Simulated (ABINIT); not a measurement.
# PbO: electron bands

PbO in the tetragonal space group P4/nmm, a = 3.975 Å and c = 5.023 Å. These bands were computed with PBE in ABINIT (a plane-wave cutoff of 1143 eV). Dots are the computed points. Zero is the top of the valence band.

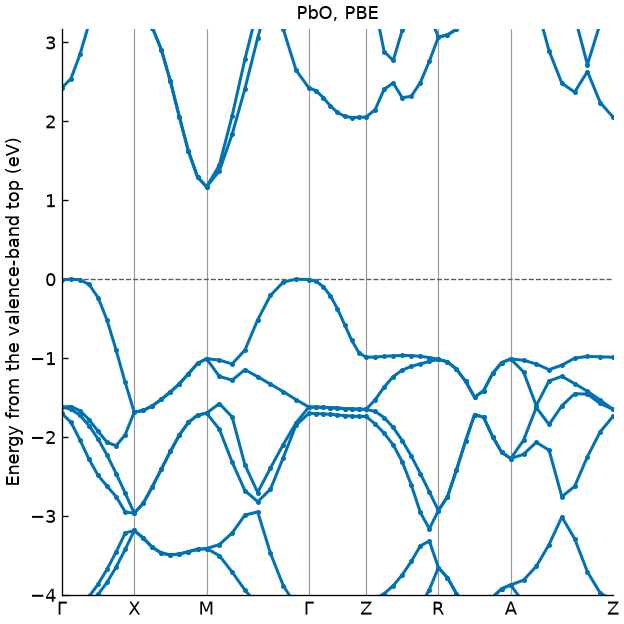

Along this path the valence-band top lies between Γ and M (about 12 % of the way from Γ) and the conduction-band bottom at M. The gap between them is 1.17 eV and indirect; the smallest vertical gap is 2.18 eV, at M. Another maximum, between Γ and X (about 12 % of the way from Γ), lies only 1 meV lower. PBE as a rule gives too small a gap, so the measured one is probably larger. The run leaves out spin–orbit coupling, which for Pb splits and shifts bands noticeably.

| point | highest filled (eV) | lowest empty (eV) | difference (eV) |
| --- | --- | --- | --- |
| Γ | −0.01 | 2.42 | 2.43 |
| X | −1.69 | 3.38 | 5.07 |
| M | −1.01 | 1.17 | 2.18 |
| Z | −0.99 | 2.05 | 3.04 |
| R | −1.02 | 3.07 | 4.09 |
| A | −1.01 | 3.41 | 4.42 |

Some of these levels lie outside the frame of the plot.

Measured cost of this study's runs, whether or not they are used above (ABINIT, PBE, PbO, 4 atoms, cutoff 42 Ha), all on 8 MPI ranks of Arm Neoverse N1, shared host:

| run | k-mesh | wall time |
| --- | --- | --- |
| SCF | 6×6×4 | 1.7 min |
| bands | – | 80 s |

Each time is that of one step. Some steps read the files of earlier runs, which need not all be listed here.
